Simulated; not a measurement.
## CoNiO2: geometry relaxation (part 1 of 3)

System: CoNiO2 (interface cell, 16 atoms in the cell).
Method: DFT PBEsol, scalar-relativistic, plane waves, PAW, spin-polarised.

The structure derives from an entry of the Crystallography Open Database. It belongs to a series of runs on one base structure; here: coherent stack. Figures and captions count atoms from 1; the log counts them from 0 in places.

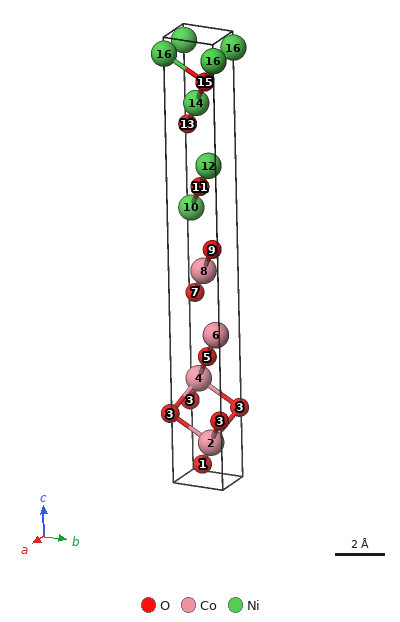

The input geometry (ball-and-stick view of the reduced cell, seen slightly off an axis; atoms are numbered from 1 in the order of the input).

## The input
```yaml
crystal:
  lattice:
    - [2.9464519439, 0.0, 0.0]
    - [-1.4732259719, 2.5517022344, 0.0]
    - [11.7859280802, 6.8046087497, 18.9981646083]
  atoms:
    - { symbol: O, position: [0.1929674642, 0.5964837321, 0.0263183318], spin: 0.32 }
    - { symbol: Co, position: [0.18861309, 0.094306545, 0.0896341307], spin: 2.57 }
    - { symbol: O, position: [0.1842587158, 0.5921293579, 0.1529499295], spin: 0.32 }
    - { symbol: Co, position: [0.1799043417, 0.0899521708, 0.2162657284], spin: 2.57 }
    - { symbol: O, position: [0.1755499675, 0.5877749837, 0.2795815272], spin: 0.32 }
    - { symbol: Co, position: [0.1711955933, 0.0855977966, 0.3428973261], spin: 2.57 }
    - { symbol: O, position: [0.1668412191, 0.5834206095, 0.406213125], spin: 0.32 }
    - { symbol: Co, position: [0.1624868449, 0.0812434224, 0.4695289238], spin: 2.57 }
    - { symbol: O, position: [0.1624868449, 0.5812434224, 0.5320289238], spin: 0.23 }
    - { symbol: Ni, position: [0.1668412191, 0.0834206095, 0.593713125], spin: 1.22 }
    - { symbol: O, position: [0.1711955933, 0.5855977966, 0.6553973261], spin: 0.23 }
    - { symbol: Ni, position: [0.1755499675, 0.0877749837, 0.7170815272], spin: 1.22 }
    - { symbol: O, position: [0.1799043417, 0.5899521708, 0.7787657284], spin: 0.23 }
    - { symbol: Ni, position: [0.1842587158, 0.0921293579, 0.8404499295], spin: 1.22 }
    - { symbol: O, position: [0.18861309, 0.594306545, 0.9021341307], spin: 0.23 }
    - { symbol: Ni, position: [0.1929674642, 0.0964837321, 0.9638183318], spin: 1.22 }
basis:
  ecutwfc: 420
kpoints:
  mp_grid: { grid: [12, 12, 2] }
hamiltonian:
  xc: pbesol
scf:
  occupations: { method: gaussian, width: 0.1 }
output:
  forces: true
  stress: true
  eigenvalues: true
  populations: true
magnetization:
  spin_polarized: true
relax:
  adjacent_minimum: "off"
  f_tol: 0.02
  max_steps: 70
  cell: { fix: [a, b, gamma], stress_tol: 0.15 }
```

Launched with:
```bash
dft run input.yaml --threads 2 --pin off --max-ram 5120MiB --backend cpu --events-out ev --progress --plain --runs-dir out
```

## Log
```
Warning: 2 symmetry operations that the atoms keep within the bar at which the run's group was sought (crystal.symmetry.tolerance 1.0e-5, or twice it) were not taken beside the 2 unitary ones that the detection took (of a slab, those that keep its plane). If the more symmetric cell is meant, write the vectors of crystal.lattice to more decimals, or, with the positions in fractional coordinates, give it by lengths and angles (which lays the cell in the standard orientation, to which the deck's other Cartesian keys then refer), with the lengths that are meant to be equal typed equal, the angles likewise, and each angle that the symmetry fixes typed at its exact value (of a frozen-density pass: in the run whose state it reads). The detection then takes those 2 too, where the atoms keep them as a group. The lattice (crystal.lattice as typed, or as saved on a frozen-density pass laid at its state's geometry) misses each of them by more than the tolerance, the farthest off changing a squared length by the fraction 1.3e-5. The run does not impose them: its cell is that one, or, where this deck is also told that its lattice was moved onto its group, that cell laid onto the operations that were taken. If the cell is strained on purpose, what lies past the tolerance is rightly left out.
Engine: dft, x86_64-unknown-linux-gnu
Pseudopotentials: kind: paw
Pseudopotential: O, paw, valence charge 6, recommended cutoff 420 eV (normal), O.paw
Pseudopotential: Co, paw, valence charge 17, recommended cutoff 420 eV (normal), Co.paw
Pseudopotential: Ni, paw, valence charge 18, recommended cutoff 420 eV (normal), Ni.paw
Functional definition: PBEsol
  exchange = pbesol_x
  correlation = pbesol_c
Crystal: 16 atoms, lattice volume = 142.837 Å³
Basis set: ecut = 420 eV, 2757 PW (Γ), exchange–correlation on 40×40×320 points (8 copies of the dense FFT grid, shifted against one another)
Bands: 124, of which v1, the nominal top of the filled ones, is band 94 counted from 1 (93 counted from 0)
Symmetry: 2 space group operations
Space group: Cm (ITA 8), of the structure as read, at distance tolerance 2.6e-5 Å
Magnetic group: BNS 8.32 (UNI 39), of the structure as read, at distance tolerance 2.6e-5 Å
k-points: 86 of 288 (time reversal used)
Non-local potential: O, projectors of the file, l = 0: 2, l = 1: 2, l = 2: 1
Non-local potential: Co, projectors of the file, l = 0: 3, l = 1: 2, l = 2: 3, l = 3: 1
Non-local potential: Ni, projectors of the file, l = 0: 3, l = 1: 2, l = 2: 3, l = 3: 1
PAW form: soft (Blöchl's): semilocal exchange-correlation on the pseudo side does not see the compensation charge
PAW frozen core: O, regenerated for the run's functional, and the local potential with it (the file was generated under x = pbe(κ = 0.804, μ = 0.2195149727645171), c = pbe(β = 0.06672455060314922))
PAW frozen core: Co, regenerated for the run's functional, and the local potential with it (the file was generated under x = pbe(κ = 0.804, μ = 0.2195149727645171), c = pbe(β = 0.06672455060314922))
PAW frozen core: Ni, regenerated for the run's functional, and the local potential with it (the file was generated under x = pbe(κ = 0.804, μ = 0.2195149727645171), c = pbe(β = 0.06672455060314922))
PAW one-centre angular grid: O, 110 points (default); XC on 64 Gauss nodes
PAW one-centre angular grid: Co, 590 points (default); XC on 64 Gauss nodes
PAW one-centre angular grid: Ni, 590 points (default); XC on 64 Gauss nodes
Initial density: superposition of atomic densities (chi_scale 0.1, normalization cell, long waves kept (reshape's long-wave potential 0.27 eV rms))
Starting moments: Σ|m| = 17.36 μB on 16 of 16 sites
Initial wavefunctions: pseudopotential atomic-orbital guess
Functional: x = pbesol(κ = 0.804, μ = 0.12345679012345678), c = pbesol(β = 0.046)
SCF iter   1: F=—  HF=-48054.412736 eV  |F-HF|=—  |Δ(HF+E_count)|=         —  Δρ=1.42e-1 (↑1.04e-1 ↓1.42e-1)  dr2=6.35e1  dr2_m=1.09e0  M=13.985 μB ∫|m|=13.989 μB  β_m=0.30  ethr=3.10e-3  ⟨swp⟩=4.8  Hψ=66563  notcnv=0  defer=467
Mixer restart at iter 1: flushing history
preconditioner: auto → Kerker (q_TF=auto, 2.856 Å⁻¹)  [metal: Δε(μ)=0.001 eV  Ē_g=11.674 eV  σ=0.100 eV  W_gap=0.00  n_scr=70 (ndim 8)  ℏωp=34.6 eV  f_vac=0.000  D(μ)=23.51/eV (n_scr^D=422)]
spin=Collinear: Kerker preconditioning applied to the charge; magnetization (m = ρ↑ − ρ↓) channel mixes plain (no charge-response kernel on spin).
SCF iter   2: F=—  HF=-48055.350540 eV  |F-HF|=—  |Δ(HF+E_count)|=   9.38e-1  Δρ=6.63e-2 (↑4.04e-2 ↓6.63e-2)  dr2=1.66e1  dr2_m=5.11e-1  M=14.132 μB ∫|m|=14.146 μB  β_m=0.40  ethr=3.10e-3  ⟨swp⟩=3.0  Hψ=44097  notcnv=0  defer=2882
SCF iter   3: F=—  HF=-48061.147207 eV  |F-HF|=—  |Δ(HF+E_count)|=    5.80e0  Δρ=3.10e-2 (↑1.81e-2 ↓3.10e-2)  dr2=2.11e0  dr2_m=1.51e-1  M=14.086 μB ∫|m|=14.113 μB  β_m=0.51  ethr=3.10e-3  ⟨swp⟩=2.4  Hψ=31756  notcnv=0  defer=2830
SCF iter   4: F=—  HF=-48064.853162 eV  |F-HF|=—  |Δ(HF+E_count)|=    3.71e0  Δρ=1.56e-2 (↑1.53e-2 ↓1.56e-2)  dr2=1.89e0  dr2_m=3.36e-2  M=14.098 μB ∫|m|=14.140 μB  β_m=0.58  ethr=1.12e-3  ⟨swp⟩=2.3  Hψ=32209  notcnv=0  defer=2829
SCF iter   5: F=—  HF=-48065.985610 eV  |F-HF|=—  |Δ(HF+E_count)|=    1.13e0  Δρ=1.56e-2 (↑8.38e-3 ↓1.56e-2)  dr2=4.62e-1  dr2_m=3.09e-2  M=14.292 μB ∫|m|=14.344 μB  β_m=0.70  ethr=1.00e-3  ⟨swp⟩=2.9  Hψ=33337  notcnv=0  defer=2829
SCF iter   6: F=—  HF=-48066.169518 eV  |F-HF|=—  |Δ(HF+E_count)|=   1.84e-1  Δρ=6.83e-3 (↑5.33e-3 ↓6.83e-3)  dr2=5.72e-2  dr2_m=3.72e-2  M=14.609 μB ∫|m|=14.661 μB  β_m=0.85  ethr=2.46e-4  ⟨swp⟩=2.1  Hψ=41996  notcnv=0  defer=2789
SCF iter   7: F=—  HF=-48066.245921 eV  |F-HF|=—  |Δ(HF+E_count)|=         —  Δρ=1.44e-2 (↑1.44e-2 ↓1.24e-2)  dr2=1.20e-1  dr2_m=2.04e-1  M=15.751 μB ∫|m|=15.808 μB  β_m=0.85  ethr=3.04e-5  ⟨swp⟩=2.0  Hψ=39116  notcnv=0  defer=2789
SCF iter   8: F=—  HF=-48066.252986 eV  |F-HF|=—  |Δ(HF+E_count)|=   7.06e-3  Δρ=1.13e-2 (↑6.79e-3 ↓1.13e-2)  dr2=2.57e-1  dr2_m=3.85e-2  M=15.981 μB ∫|m|=16.046 μB  β_m=0.88  ethr=3.04e-5  ⟨swp⟩=2.0  Hψ=40743  notcnv=0  defer=2777
SCF iter   9: F=—  HF=-48066.270649 eV  |F-HF|=—  |Δ(HF+E_count)|=   1.77e-2  Δρ=1.18e-2 (↑8.43e-3 ↓1.18e-2)  dr2=5.22e-1  dr2_m=2.68e-2  M=16.199 μB ∫|m|=16.267 μB  β_m=0.73  ethr=3.04e-5  ⟨swp⟩=2.2  Hψ=42447  notcnv=0  defer=2777
SCF iter  10: F=—  HF=-48066.233605 eV  |F-HF|=—  |Δ(HF+E_count)|=   3.70e-2  Δρ=5.88e-3 (↑2.78e-3 ↓5.88e-3)  dr2=1.25e-1  dr2_m=7.89e-3  M=16.258 μB ∫|m|=16.329 μB  β_m=0.63  ethr=3.04e-5  ⟨swp⟩=2.0  Hψ=39884  notcnv=0  defer=2773
SCF iter  11: F=—  HF=-48066.227843 eV  |F-HF|=—  |Δ(HF+E_count)|=   5.76e-3  Δρ=2.65e-3 (↑7.06e-4 ↓2.65e-3)  dr2=2.66e-2  dr2_m=1.88e-3  M=16.295 μB ∫|m|=16.368 μB  β_m=0.55  ethr=3.04e-5  ⟨swp⟩=2.0  Hψ=29758  notcnv=0  defer=2767
SCF iter  12: F=—  HF=-48066.226461 eV  |F-HF|=—  |Δ(HF+E_count)|=   1.38e-3  Δρ=7.42e-4 (↑5.89e-4 ↓7.42e-4)  dr2=3.07e-3  dr2_m=4.62e-4  M=16.303 μB ∫|m|=16.376 μB  β_m=0.63  ethr=1.41e-5  ⟨swp⟩=1.3  Hψ=22741  notcnv=0  defer=2765
SCF iter  13: F=—  HF=-48066.226373 eV  |F-HF|=—  |Δ(HF+E_count)|=   8.80e-5  Δρ=1.06e-3 (↑3.01e-4 ↓1.06e-3)  dr2=2.20e-3  dr2_m=3.54e-4  M=16.317 μB ∫|m|=16.391 μB  β_m=0.67  ethr=1.63e-6  ⟨swp⟩=1.7  Hψ=24342  notcnv=0  defer=2765
SCF iter  14: F=—  HF=-48066.226438 eV  |F-HF|=—  |Δ(HF+E_count)|=   6.45e-5  Δρ=2.46e-4 (↑1.67e-4 ↓2.46e-4)  dr2=1.31e-4  dr2_m=2.85e-5  M=16.302 μB ∫|m|=16.375 μB  β_m=0.74  ethr=1.17e-6  ⟨swp⟩=1.7  Hψ=24492  notcnv=0  defer=2765
SCF iter  15: F=—  HF=-48066.226436 eV  |F-HF|=—  |Δ(HF+E_count)|=   1.46e-6  Δρ=1.48e-4 (↑1.04e-4 ↓1.48e-4)  dr2=1.10e-4  dr2_m=2.17e-6  M=16.300 μB ∫|m|=16.374 μB  β_m=0.57  ethr=6.97e-8  ⟨swp⟩=2.0  Hψ=35232  notcnv=0  defer=2765
SCF iter  16: F=—  HF=-48066.226429 eV  |F-HF|=—  |Δ(HF+E_count)|=   7.49e-6  Δρ=5.95e-5 (↑2.53e-5 ↓5.95e-5)  dr2=8.01e-6  dr2_m=1.20e-6  M=16.300 μB ∫|m|=16.374 μB  β_m=0.68  ethr=5.82e-8  ⟨swp⟩=2.0  Hψ=24461  notcnv=0  defer=2765
SCF iter  17: F=—  HF=-48071.962671 eV  |F-HF|=—  |Δ(HF+E_count)|=         —  Δρ=1.58e-1 (↑1.58e-1 ↓1.55e-1)  dr2=5.48e-2  dr2_m=3.20e1  M=11.755 μB ∫|m|=16.747 μB  β_m=1.00  ethr=4.26e-9  ⟨swp⟩=2.1  Hψ=25178  notcnv=0  defer=2765
Mixer restart at iter 17: flushing history
SCF iter  18: F=—  HF=-48067.309516 eV  |F-HF|=—  |Δ(HF+E_count)|=    4.65e0  Δρ=1.73e-2 (↑4.18e-3 ↓1.73e-2)  dr2=2.24e-1  dr2_m=1.40e-1  M=11.898 μB ∫|m|=17.207 μB  β_m=0.68  ethr=2.66e-5  ⟨swp⟩=3.5  Hψ=44135  notcnv=0  defer=2767
SCF iter  19: F=—  HF=-48067.326630 eV  |F-HF|=—  |Δ(HF+E_count)|=   1.71e-2  Δρ=1.42e-2 (↑1.42e-2 ↓3.80e-3)  dr2=2.65e-1  dr2_m=4.37e-2  M=11.917 μB ∫|m|=17.360 μB  β_m=0.64  ethr=2.66e-5  ⟨swp⟩=2.6  Hψ=43201  notcnv=0  defer=3331
SCF iter  20: F=—  HF=-48067.281621 eV  |F-HF|=—  |Δ(HF+E_count)|=   4.50e-2  Δρ=7.14e-3 (↑1.58e-3 ↓7.14e-3)  dr2=7.25e-2  dr2_m=1.29e-2  M=11.912 μB ∫|m|=17.329 μB  β_m=0.63  ethr=2.66e-5  ⟨swp⟩=2.6  Hψ=39604  notcnv=0  defer=2833
SCF iter  21: F=—  HF=-48067.270798 eV  |F-HF|=—  |Δ(HF+E_count)|=   1.08e-2  Δρ=3.01e-3 (↑1.05e-3 ↓3.01e-3)  dr2=1.32e-2  dr2_m=2.67e-3  M=11.913 μB ∫|m|=17.361 μB  β_m=0.49  ethr=2.66e-5  ⟨swp⟩=2.0  Hψ=29660  notcnv=0  defer=3135
SCF iter  22: F=—  HF=-48067.267438 eV  |F-HF|=—  |Δ(HF+E_count)|=   3.36e-3  Δρ=6.79e-4 (↑4.41e-4 ↓6.79e-4)  dr2=5.17e-4  dr2_m=2.64e-4  M=11.914 μB ∫|m|=17.385 μB  β_m=0.74  ethr=7.00e-6  ⟨swp⟩=2.0  Hψ=30217  notcnv=0  defer=3256
SCF iter  23: F=—  HF=-48067.267422 eV  |F-HF|=—  |Δ(HF+E_count)|=   1.57e-5  Δρ=2.69e-4 (↑2.47e-4 ↓2.69e-4)  dr2=3.84e-4  dr2_m=1.33e-5  M=11.912 μB ∫|m|=17.389 μB  β_m=0.74  ethr=2.75e-7  ⟨swp⟩=2.0  Hψ=37165  notcnv=0  defer=3271
SCF iter  24: F=—  HF=-48067.267390 eV  |F-HF|=—  |Δ(HF+E_count)|=   3.18e-5  Δρ=1.73e-4 (↑1.11e-4 ↓1.73e-4)  dr2=1.08e-4  dr2_m=3.07e-6  M=11.911 μB ∫|m|=17.387 μB  β_m=0.65  ethr=2.04e-7  ⟨swp⟩=2.0  Hψ=27995  notcnv=0  defer=3269
SCF iter  25: F=—  HF=-48067.267373 eV  |F-HF|=—  |Δ(HF+E_count)|=   1.76e-5  Δρ=4.86e-5 (↑3.11e-5 ↓4.86e-5)  dr2=2.51e-5  dr2_m=7.30e-7  M=11.912 μB ∫|m|=17.387 μB  β_m=0.72  ethr=5.75e-8  ⟨swp⟩=2.0  Hψ=27508  notcnv=0  defer=3265
SCF iter  26: F=—  HF=-48067.267374 eV  |F-HF|=—  |Δ(HF+E_count)|=   8.00e-7  Δρ=6.02e-5 (↑3.14e-5 ↓6.02e-5)  dr2=2.72e-5  dr2_m=1.01e-6  M=11.912 μB ∫|m|=17.387 μB  β_m=0.69  ethr=1.33e-8  ⟨swp⟩=1.0  Hψ=21362  notcnv=0  defer=3265
SCF iter  27: F=—  HF=-48067.267374 eV  |F-HF|=—  |Δ(HF+E_count)|=   2.53e-8  Δρ=4.02e-5 (↑2.54e-5 ↓4.02e-5)  dr2=1.71e-5  dr2_m=3.34e-7  M=11.912 μB ∫|m|=17.387 μB  β_m=0.60  ethr=1.33e-8  ⟨swp⟩=1.5  Hψ=21578  notcnv=0  defer=3266
SCF iter  28: F=—  HF=-48067.267373 eV  |F-HF|=—  |Δ(HF+E_count)|=   5.71e-7  Δρ=1.90e-5 (↑9.90e-6 ↓1.90e-5)  dr2=7.35e-6  dr2_m=6.41e-8  M=11.912 μB ∫|m|=17.387 μB  β_m=0.56  ethr=9.09e-9  ⟨swp⟩=1.1  Hψ=21357  notcnv=0  defer=3269
SCF iter  29: F=—  HF=-48067.267373 eV  |F-HF|=—  |Δ(HF+E_count)|=   2.35e-7  Δρ=1.16e-5 (↑7.79e-6 ↓1.16e-5)  dr2=3.46e-6  dr2_m=2.73e-8  M=11.912 μB ∫|m|=17.387 μB  β_m=0.54  ethr=3.91e-9  ⟨swp⟩=1.0  Hψ=21328  notcnv=0  defer=3267
SCF iter  30: F=—  HF=-48067.267373 eV  |F-HF|=—  |Δ(HF+E_count)|=   8.21e-8  Δρ=1.49e-5 (↑4.46e-6 ↓1.49e-5)  dr2=1.20e-6  dr2_m=6.16e-8  M=11.912 μB ∫|m|=17.387 μB  β_m=0.58  ethr=1.84e-9  ⟨swp⟩=1.0  Hψ=21328  notcnv=0  defer=3267
SCF iter  31: F=—  HF=-48067.267373 eV  |F-HF|=—  |Δ(HF+E_count)|=   1.72e-8  Δρ=8.57e-6 (↑8.57e-6 ↓7.67e-6)  dr2=2.48e-7  dr2_m=1.48e-8  M=11.912 μB ∫|m|=17.387 μB  β_m=0.51  ethr=6.37e-10  ⟨swp⟩=2.0  Hψ=24951  notcnv=0  defer=3269
SCF iter  32: F=—  HF=-48067.267373 eV  |F-HF|=—  |Δ(HF+E_count)|=   1.56e-8  Δρ=4.84e-6 (↑1.86e-6 ↓4.84e-6)  dr2=2.28e-7  dr2_m=7.33e-9  M=11.912 μB ∫|m|=17.387 μB  β_m=0.55  ethr=1.32e-10  ⟨swp⟩=2.0  Hψ=35311  notcnv=0  defer=3267
SCF iter  33: F=—  HF=-48067.267373 eV  |F-HF|=—  |Δ(HF+E_count)|=   3.87e-9  Δρ=1.71e-6 (↑1.64e-6 ↓1.71e-6)  dr2=7.90e-8  dr2_m=8.09e-10  M=11.912 μB ∫|m|=17.387 μB  β_m=0.53  ethr=1.21e-10  ⟨swp⟩=1.0  Hψ=21332  notcnv=0  defer=3267
SCF iter  34: F=—  HF=-48067.267373 eV  |F-HF|=—  |Δ(HF+E_count)|=   3.59e-9  Δρ=2.59e-6 (↑9.48e-7 ↓2.59e-6)  dr2=2.52e-8  dr2_m=1.56e-9  M=11.912 μB ∫|m|=17.387 μB  β_m=0.49  ethr=4.20e-11  ⟨swp⟩=1.0  Hψ=21332  notcnv=0  defer=3267
SCF iter  35: F=—  HF=-48067.267373 eV  |F-HF|=—  |Δ(HF+E_count)|=   1.65e-9  Δρ=7.85e-6 (↑1.33e-6 ↓7.85e-6)  dr2=1.72e-7  dr2_m=1.93e-8  M=11.912 μB ∫|m|=17.387 μB  β_m=0.59  ethr=1.34e-11  ⟨swp⟩=2.0  Hψ=25105  notcnv=0  defer=3267
SCF iter  36: F=—  HF=-48067.267373 eV  |F-HF|=—  |Δ(HF+E_count)|=  5.31e-10  Δρ=6.11e-6 (↑7.64e-7 ↓6.11e-6)  dr2=1.75e-7  dr2_m=1.16e-8  M=11.912 μB ∫|m|=17.387 μB  β_m=0.51  ethr=1.34e-11  ⟨swp⟩=1.0  Hψ=21336  notcnv=0  defer=3267
SCF iter  37: F=-48067.267373 eV  HF=-48067.267373 eV  |F-HF|=4.76e-8  |Δ(HF+E_count)|=  5.60e-10  Δρ=5.05e-6 (↑2.69e-7 ↓5.05e-6)  dr2=5.21e-8  dr2_m=7.88e-9  M=11.912 μB ∫|m|=17.387 μB  ethr=1.34e-11  ⟨swp⟩=7.7  Hψ=80560  notcnv=0
SCF 1 converged in 37 iterations: F = -48067.267373 eV  dr2 = 5.21e-8
  greatest PAW one-centre occupation: 1.004 electrons in one spin orbital (limit 2), on the Co atom at site 3 (counted from 0), in its partial waves of l = 1
relax step   1: F+E_penalty+E_count = -48067.26737272 eV  Δ(F+E_penalty+E_count) = +0.000e0 eV  max|allowed force component| = 1.889e-1 eV/Å  Δτ_max = 0.0000 Å  P = +0.174 GPa  Ω = 142.837 Å³  fix = [a, b, gamma]  reactions: a -0.821, b -0.548 GPa; gamma +0.158 GPa/rad  (37 SCF iters, dr2 threshold 1.00e-7 eV, accepted)
Crystal: 16 atoms, lattice volume = 143.310 Å³
Initial density: handed on by an earlier stage of this run
Starting moments: Σ|m| = 17.36 μB on 16 of 16 sites; this step starts from the density that it was given
Initial wavefunctions: those handed on with the density
iter 1 solved again at ethr=2.46e-6 eV; its pass at ethr=3.10e-3 eV (dr2=4.62e-3 eV) is discarded
```

The PBEsol cell relaxation behind this (16 atoms in its input) took 24 min on 2 threads of Intel Xeon 6975P-C (Granite Rapids), with a peak memory of 3.2 GiB. The host was shared with other jobs. The program was a development build.
